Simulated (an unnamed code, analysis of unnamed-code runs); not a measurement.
# A defect in a sheet: As_Se (site 1) in monolayer As2Se3

We look for the structure, spin, formation energy and gap states of neutral As_Se (site 1) in monolayer As2Se3. Model: a cell of 30 host atoms with 1 Se taken out and 1 As put in.

Calculated with the unnamed code; plane-wave PAW DFT, PBE; supercells relaxed in a periodic cell with vacuum, the primitive cell and the final single points with the Coulomb interaction cut along the normal.

### 1. Set-up

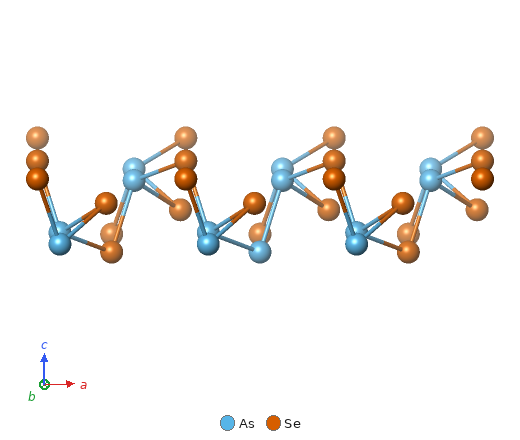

Start, viewed nearly edge on; arsenic blue, selenium orange. Bonds to atoms that aren't drawn are left out. Some periodic images of atoms are drawn too.

The cell holds 30 atoms: 13 As and 17 Se. Cell: a = 13.647 Å, b = 12.059 Å, c = 33.000 Å, α = 90.0°, β = 90.0°, γ = 90.0°. It derives from As2Se3 (As2Se3 monolayer (from P2_1/c)), repeated 3×1×1. Vacuum lies along c. Nearest the centre at fractional (0.450, 0.422, 0.456): As18 at 0.00 Å, As12 at 2.41 Å, As14 at 2.45 Å, As24 at 3.51 Å, Se20 at 3.53 Å, Se10 at 3.74 Å, Se6 at 3.75 Å, Se16 at 3.75 Å.

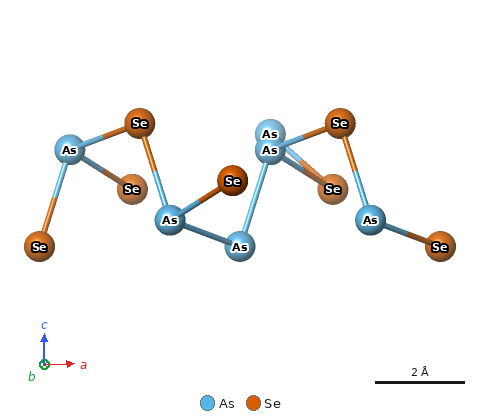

The atoms within 5 Å of the centre.

Structure file:

```xyz
30
Lattice="13.6470 0.0564 0.0000 -0.0482 12.0586 0.0000 0.0000 0.0000 33.0000" Properties=species:S:1:pos:R:3
As    0.0127    0.0077   15.8353
As    2.2631    6.0464   17.1647
As    2.2494    9.4267   17.1636
As   -0.0010    3.3880   15.8364
Se    1.5573   10.3688   15.0558
Se    3.8559    4.3489   17.9442
Se    3.8286   11.1371   17.9428
Se    1.5782    5.0983   15.0572
Se    1.4252    1.7032   16.9158
Se    3.6756    7.7419   16.0842
As    4.5617    0.0265   15.8353
As    6.8121    6.0652   17.1647
As    6.7984    9.4455   17.1636
As    4.5481    3.4068   15.8364
Se    6.1063   10.3876   15.0558
Se    8.4049    4.3677   17.9442
Se    8.3776   11.1559   17.9428
As    6.1272    5.1172   15.0572
Se    5.9742    1.7220   16.9158
Se    8.2246    7.7607   16.0842
As    9.1107    0.0453   15.8353
As   11.3611    6.0840   17.1647
As   11.3474    9.4643   17.1636
As    9.0971    3.4256   15.8364
Se   10.6553   10.4064   15.0558
Se   12.9539    4.3865   17.9442
Se   12.9266   11.1747   17.9428
Se   10.6762    5.1360   15.0572
Se   10.5232    1.7408   16.9158
Se   12.7736    7.7795   16.0842
```

The cell's shortest repeat is 12.1 Å.

### 2. The perfect sheet

One layer is cut from the bulk crystal and relaxed, atoms and in-plane cell, with the Coulomb interaction cut along the normal so that the layer doesn't feel its images.

cell/input.yaml reads:

```yaml
crystal:
  lattice:
    - [4.490684, 0.0, 0.0]
    - [-0.097444, 12.053628, 0.0]
    - [0.0, 0.0, 27.120959]
  atoms:
    - { symbol: As, position: [0.0, 0.0, 0.4798683] }
    - { symbol: As, position: [0.5, 0.5, 0.5201317] }
    - { symbol: As, position: [0.5069415, 0.7784357, 0.5275097] }
    - { symbol: As, position: [0.0069415, 0.2784357, 0.4724903] }
    - { symbol: Se, position: [0.3510323, 0.8624726, 0.4518878] }
    - { symbol: Se, position: [0.8510323, 0.3624727, 0.5481122] }
    - { symbol: Se, position: [0.8531497, 0.9191958, 0.5575378] }
    - { symbol: Se, position: [0.3531497, 0.4191958, 0.4424622] }
    - { symbol: Se, position: [0.312089, 0.1438026, 0.5166762] }
    - { symbol: Se, position: [0.812089, 0.6438026, 0.4833238] }
  periodic: [true, true, false]
basis:
  ecutwfc: 420
  xc_grid: 2
hamiltonian:
  xc: pbe
kpoints:
  mp_grid: { grid: [7, 3, 1] }
scf:
  occupations: { method: fermi_dirac, width: 0.02 }
  max_iter: 60
relax:
  f_tol: 0.005
  max_steps: 60
  cell: {}
output:
  forces: true
checkpoint:
  write: "../cell.run"
  compress: false
  write_wavefunctions: false
  write_every: 100000
```

Run with:

```bash
> dft run input.yaml --threads 4 --pin off --max-ram 15073MiB --backend cpu --events-out ev --progress --plain --runs-dir out
```

Numbers of over 12 decimals in the logs are rounded to 6 here.

The log of the run:

```text
[... repeated set-up lines and file paths are left out, and long positions are rounded to six places ...]
Warning: crystal.periodic: the lattice vector that does not repeat stood 0.000° off the slab's normal, 27.121 Å along it as the deck builds it. [...]
Warning: the atoms were moved onto the symmetric positions of the space group found under crystal.symmetry.tolerance 1.0e-5 (fractional; [...]
crystal.periodic: the lattice vector that does not repeat stood 0.000° off the slab's normal, 27.121 Å along it as the deck builds it. [...]
Engine: dft, aarch64-unknown-linux-gnu
Pseudopotentials: kind: paw
Pseudopotential: As, paw, valence charge 15, recommended cutoff 420 eV (normal), As.paw
Pseudopotential: Se, paw, valence charge 16, recommended cutoff 420 eV (normal), Se.paw
Functional definition: PBE
  parameter kappa = 0.804
  parameter beta = 0.066725
  exchange = pbe_x(kappa = kappa, mu = beta*pi^2/3)
  correlation = pbe_c(beta = beta)
Crystal: 10 atoms, lattice volume = 1626.140 Å³
Basis set: ecut = 420 eV, 31841 PW (Γ), exchange–correlation on 64×162×432 points (8 copies of the dense FFT grid, shifted against one another)
Bands: 94, of which v1, the nominal top of the filled ones, is band 78 counted from 1 (77 counted from 0)
Symmetry: 2 space group operations
Space group: Pc (ITA 7), of the structure as read, at distance tolerance 1.2e-4 Å
k-points: 11 of 21 (time reversal used)
Non-local potential: As, projectors of the file, l = 0: 2, l = 1: 2, l = 2: 3, l = 3: 1
Non-local potential: Se, projectors of the file, l = 0: 2, l = 1: 2, l = 2: 3, l = 3: 1
PAW form: soft (Blöchl's): semilocal exchange-correlation on the pseudo side does not see the compensation charge
PAW one-centre angular grid: As, 590 points (default); XC on 64 Gauss nodes
PAW one-centre angular grid: Se, 590 points (default); XC on 64 Gauss nodes
Initial density: superposition of atomic densities (neutral atoms: chi_scale 0, normalization atom), corrected by the library's trained network
Initial wavefunctions: pseudopotential atomic-orbital guess
Functional: x = pbe(κ = 0.804, μ = 0.219515), c = pbe(β = 0.066725)
SCF iter   1: F=—  HF=-52240.102827 eV  |F-HF|=—  |Δ(HF+E_count)|=         —  Δρ=7.31e-4  dr2=1.61e-2  ethr=1.77e-3  ⟨swp⟩=8.8  Hψ=4044  notcnv=0  defer=32
preconditioner: auto → Resta (q_TF=auto, 1.846 Å⁻¹)  ε∞=1.5  [insulator: Δε(μ)=1.714 eV  Ē_g=9.415 eV  σ=0.020 eV  W_gap=1.00  n_scr=184 (ndim 8)  ℏωp=6.9 eV  f_vac=0.806  D(μ)=0.00/eV (n_scr^D=0)  ε∞_Penn≈1.5  vacuum switching on, ρ_ref=6.4e-3 e/Å³]
SCF iter   2: F=—  HF=-52240.094908 eV  |F-HF|=—  |Δ(HF+E_count)|=   7.92e-3  Δρ=4.27e-4  dr2=3.71e-3  ethr=1.03e-5  ⟨swp⟩=3.3  Hψ=2059  notcnv=0  defer=110
[...]
basis re-selected at this cell: Δ(F+E_penalty+E_count) = -2.936e-4 eV, ΔP = +0.000 N/m vs the last step (what re-selecting the basis moved, of the pressure what is left beyond the Pulay correction that the steps carried, after the strain that the cell walked [...]
SCF converged after 8 iterations
Free energy (F): -52240.139843 eV
Harris-Foulkes:  -52240.139843 eV  (|F-HF|=3.21e-9)
Internal energy: -52240.139843 eV  (E = F + TS)
E sigma→0 (E₀):  -52240.139843 eV
Fermi energy:    -4.605950 eV
--- Per-component energies (eV) ---
  E_band       = -5399.313486
  E_kinetic    = 1110.076229
  E_local      = -273623.479845  (includes V_loc(G=0)·N_el)
  E_nonlocal   = -6253.177327
  E_hartree    = 136011.066720
  E_xc         = -936.214096
  E_vxc        = -897.213601  (∫ρ·V_xc dr)
  E_paw        = -18807.610665  (= ΣΔE_a)
  E_vpaw       = 2242.350776  (= ΣTr[D̂ρ^β])
  E_aug_tail   = -0.003580  (compensation charges beyond the density's cutoff)
  E_ewald      = 110259.202723
  E_smearing   = -0.000000  (= −TS)
  E_closure    = -0.000000  (closes the sum)
  Σ components = -52240.139843   (vs F -52240.139843, Δ=0.00e0)
--- Forces (eV/Å), atoms counted from 1 ---
  atom   1  As    -0.00149368    -0.00406018    -0.00115072
  atom   2  As    -0.00149368    -0.00406018     0.00115072
  atom   3  As    -0.00150865     0.00402217     0.00130998
  atom   4  As    -0.00150865     0.00402217    -0.00130998
  atom   5  Se    -0.00036441     0.00151913     0.00093470
  atom   6  Se    -0.00036441     0.00151913    -0.00093470
  atom   7  Se    -0.00034246    -0.00160140    -0.00054329
  atom   8  Se    -0.00034246    -0.00160140     0.00054329
  atom   9  Se     0.00370928     0.00012034     0.00114272
  atom  10  Se     0.00370928     0.00012034    -0.00114272
  max |Σ_I F_I| component: 1.53e-7 eV/Å
--- 2D stress c σ (N/m, compression-positive) ---
        0.005472      -0.000870       0.000000
       -0.000870       0.001395       0.000000
        0.000000       0.000000       0.000000
  P = ½ c Tr σ = 0.0034 N/m
--- Relaxed structure (8 steps of the walk, 8 accepted, 1 SCFs on fresh bases) ---
  F+E_penalty+E_count = -52240.13984255 eV   max|allowed force component| = 4.060e-3 eV/Å   (the final SCF, on the basis selected at the relaxed cell)
  cell:  # Å, volume = 1647.9696 Å³
    - [4.549005, 0.018806, 0.0]
    - [-0.048231, 12.058628, 0.0]
    - [0.0, 0.0, 30.041921]
  atoms:
    - { symbol: As, position: [0.002797, 0.000633, 0.429259] }
    - { symbol: As, position: [0.502797, 0.500633, 0.473512] }
    - { symbol: As, position: [0.502769, 0.780953, 0.473474] }
    - { symbol: As, position: [0.002769, 0.280953, 0.429297] }
    - { symbol: Se, position: [0.351451, 0.859319, 0.403313] }
    - { symbol: Se, position: [0.851451, 0.359319, 0.499458] }
    - { symbol: Se, position: [0.851406, 0.922249, 0.499410] }
    - { symbol: Se, position: [0.351406, 0.422249, 0.403360] }
    - { symbol: Se, position: [0.314789, 0.140753, 0.465226] }
    - { symbol: Se, position: [0.814789, 0.640753, 0.437545] }
```

The job ended after 5.1 min (4 threads of Arm Neoverse V2, shared host; peak memory 3.6 GiB).

The in-plane vectors went from 4.491 and 12.054 Å, as in the bulk, to 4.549 and 12.059 Å; the layer is 2.89 Å thick between its outer atoms.

### 3. Does the sheet stay flat and symmetric?

The defect-free supercell is relaxed from atoms displaced by 0.08 Å at random. A buckling or a charge-density wave of the sheet itself would otherwise be counted to the defect.

pristine.relax/input.yaml reads:

```yaml
crystal:
  lattice:
    - [13.6470149618, 0.0564181402, 0.0]
    - [-0.0482314388, 12.0586280568, 0.0]
    - [0.0, 0.0, 15.0]
  atoms:
    - { symbol: As, position: [0.0009321935, 0.0006332142, 0.4556850006] }
    - { symbol: As, position: [0.1675988602, 0.5006332142, 0.5443149994] }
    - { symbol: As, position: [0.1675896649, 0.7809531014, 0.544238562] }
    - { symbol: As, position: [0.0009229983, 0.2809531014, 0.455761438] }
[... 20 atom lines left out ...]
    - { symbol: Se, position: [0.7838171024, 0.8593190043, 0.4037206489] }
    - { symbol: Se, position: [0.950483769, 0.3593190043, 0.5962793511] }
    - { symbol: Se, position: [0.9504688221, 0.9222486641, 0.5961845601] }
    - { symbol: Se, position: [0.7838021555, 0.4222486641, 0.4038154399] }
    - { symbol: Se, position: [0.7715963837, 0.1407527661, 0.5277199555] }
    - { symbol: Se, position: [0.9382630504, 0.6407527661, 0.4722800445] }
basis:
  ecutwfc: 420
  xc_grid: 2
hamiltonian:
  xc: pbe
kpoints:
  mp_grid: { grid: [1, 1, 1] }
scf:
  occupations: { method: fermi_dirac, width: 0.01 }
  max_iter: 60
output:
  forces: true
relax:
  f_tol: 0.015
  max_steps: 100
  random_displacement: { amplitude: 0.08, seed: 8542 }
```

The log of the run:

```text
[...]
Crystal: 30 atoms, lattice volume = 2468.505 Å³
Basis set: ecut = 420 eV, 48279 PW (Γ), exchange–correlation on 192×162×216 points (8 copies of the dense FFT grid, shifted against one another)
Bands: 281, of which v1, the nominal top of the filled ones, is band 234 counted from 1 (233 counted from 0)
Symmetry: 1 space group operations
k-points: 1
[...]
SCF iter   1: F=—  HF=-156719.535394 eV  |F-HF|=—  |Δ(HF+E_count)|=         —  Δρ=1.06e-3  dr2=4.52e-2  ethr=1.77e-3  ⟨swp⟩=6.0  Hψ=1005  notcnv=0  defer=9
[...]
SCF iter   7: F=-156719.540682 eV  HF=-156719.540679 eV  |F-HF|=2.74e-6  |Δ(HF+E_count)|=   5.05e-6  Δρ=7.73e-6  dr2=2.35e-6  ethr=1.20e-9  ⟨swp⟩=3.0  Hψ=822  notcnv=0
SCF 1 converged in 7 iterations: F = -156719.540682 eV  dr2 = 2.35e-6
[...]
- { symbol: Se, position: [0.282606, 0.924874, 0.595265] }
    - { symbol: Se, position: [0.116645, 0.424910, 0.404345] }
    - { symbol: Se, position: [0.104116, 0.140091, 0.527593] }
    - { symbol: Se, position: [0.270949, 0.640046, 0.471925] }
    - { symbol: As, position: [0.335265, -0.000461, 0.454308] }
    - { symbol: As, position: [0.501842, 0.499394, 0.545623] }
    - { symbol: As, position: [0.501830, 0.780680, 0.545473] }
    - { symbol: As, position: [0.335297, 0.280536, 0.454350] }
    - { symbol: Se, position: [0.448908, 0.855137, 0.404534] }
    - { symbol: Se, position: [0.615805, 0.355143, 0.595055] }
[...]
- { symbol: As, position: [0.668599, -0.000613, 0.453879] }
    - { symbol: As, position: [0.835615, 0.499455, 0.545207] }
    - { symbol: As, position: [0.835616, 0.780754, 0.545176] }
    - { symbol: As, position: [0.668515, 0.280725, 0.454037] }
[...]
- { symbol: Se, position: [0.949611, 0.924879, 0.594787] }
    - { symbol: Se, position: [0.782451, 0.424857, 0.404395] }
    - { symbol: Se, position: [0.770216, 0.140012, 0.527369] }
    - { symbol: Se, position: [0.937100, 0.640062, 0.471528] }
[key lines of the parts left out:]
SCF converged after 8 iterations
Free energy (F): -156720.503784 eV
Fermi energy:    -0.754562 eV
```

Run time: 49 s. Hardware: 4 threads; peak memory 2.3 GiB.

At the zone centre alone the symmetric supercell lies within 2 meV an atom of the primitive cell's dense mesh.

It ends 0.026 eV below the symmetric cell, so the symmetric sheet is kept as the host.

### 4. Band edges against the vacuum level

With the interaction cut along the normal, the potential far from the sheet is the zero of energy, so band edges and defect states of different cells share one scale, as long as a cell has no dipole along the normal.

host/input.yaml reads:

```yaml
crystal:
  lattice:
    - [4.5490049873, 0.0188060467, 0.0]
    - [-0.0482314388, 12.0586280568, 0.0]
    - [0.0, 0.0, 33.0]
  atoms:
    - { symbol: As, position: [0.0027965806, 0.0006332142, 0.4798568185] }
    - { symbol: As, position: [0.5027965806, 0.5006332142, 0.5201431815] }
    - { symbol: As, position: [0.5027689948, 0.7809531014, 0.5201084373] }
    - { symbol: As, position: [0.0027689948, 0.2809531014, 0.4798915627] }
    - { symbol: Se, position: [0.3514513071, 0.8593190043, 0.4562366586] }
    - { symbol: Se, position: [0.8514513071, 0.3593190043, 0.5437633414] }
    - { symbol: Se, position: [0.8514064664, 0.9222486641, 0.5437202546] }
    - { symbol: Se, position: [0.3514064664, 0.4222486641, 0.4562797454] }
    - { symbol: Se, position: [0.3147891511, 0.1407527661, 0.5125999798] }
    - { symbol: Se, position: [0.8147891511, 0.6407527661, 0.4874000202] }
  periodic: [true, true, false]
basis:
  ecutwfc: 420
  xc_grid: 2
hamiltonian:
  xc: pbe
kpoints:
  mp_grid: { grid: [3, 1, 1] }
  band_path: { path: [VBM, CBM], npoints: 1 }
scf:
  occupations: { method: fixed }
  max_iter: 60
output:
  forces: true
  eigenvalues: true
  write_potential: true
  volumetric_format: npy
```

The log of the run:

```text
[...]
Crystal: 10 atoms, lattice volume = 1810.237 Å³
Basis set: ecut = 420 eV, 35417 PW (Γ), exchange–correlation on 64×162×450 points (8 copies of the dense FFT grid, shifted against one another)
Bands: 94, of which v1, the nominal top of the filled ones, is band 78 counted from 1 (77 counted from 0)
Symmetry: 2 space group operations
[...]
k-points: 2 of 3 (time reversal used)
[...]
SCF iter   1: F=—  HF=-52240.163046 eV  |F-HF|=—  |Δ(HF+E_count)|=         —  Δρ=6.52e-4  dr2=1.10e-2  ethr=1.77e-3  ⟨swp⟩=6.5  Hψ=634  notcnv=0  defer=26
[...]
SCF iter   8: F=-52240.159172 eV  HF=-52240.159172 eV  |F-HF|=4.87e-8  |Δ(HF+E_count)|=   8.12e-7  Δρ=8.82e-7  dr2=3.79e-8  ethr=5.46e-11  ⟨swp⟩=15.5  Hψ=1279  notcnv=0
SCF 1 converged in 8 iterations: F = -52240.159172 eV  dr2 = 3.79e-8
[...]
NSCF: frozen V_eff on 20 k-points
[...]
WARN: The output density's exchange-correlation potential varies sharply where the density is thin. Do not read a vacuum level from v_tot or v_xc, or from such a field of the output density. [...]
SCF converged after 8 iterations
an eigenvalue changed by more than its tolerance at an iteration that met the thresholds in force, so the SCF went on 1 time: the last check found none over its tolerance
Free energy (F): -52240.159172 eV
[...]
Internal energy: -52240.159172 eV  (E = F + TS)
E sigma→0 (E₀):  -52240.159172 eV
Fermi energy:    -5.601945 eV
[...]
--- Forces (eV/Å), atoms counted from 1 ---
  atom   1  As     0.08536728    -0.01893643     0.02503237
  atom   2  As     0.08536728    -0.01893643    -0.02503237
  atom   3  As     0.08531542     0.01962414    -0.02492495
  atom   4  As     0.08531542     0.01962414     0.02492495
  atom   5  Se    -0.02218172    -0.04255817     0.01337450
  atom   6  Se    -0.02218172    -0.04255817    -0.01337450
  atom   7  Se    -0.02262617     0.04228262    -0.01295834
  atom   8  Se    -0.02262617     0.04228262     0.01295834
  atom   9  Se    -0.12586665    -0.00042151     0.01026028
  atom  10  Se    -0.12586665    -0.00042151    -0.01026028
  max |Σ_I F_I| component: 1.87e-5 eV/Å
--- Band table (eV) ---
[...]
° read free of the cell's end (the report's vacuum.weakly_bound_levels)
```

The job ended after 6.2 min (4 threads; peak memory 4.7 GiB; 25 min of CPU time).

The band edges were searched for over the zone, on the density of this mesh. The valence top lies 5.50 eV and the conduction bottom 3.71 eV below the vacuum level: a gap of 1.79 eV.

[end of part 1 of 3]

[Logs are printed without paths, hosts, clocks, repeated set-up lines and the standing remarks that a program may print on its own settings, such as how far it seeks lower states.]

[Hosts, paths, dates, database ids (printed as entryN), source tags and the programs' standing remarks are cut or masked in the printed files.]

[Maps of the electrostatic potential energy from the unnamed code leave out the sawtooth potential of an applied field or a dipole correction, so their vacuum need not be flat.]
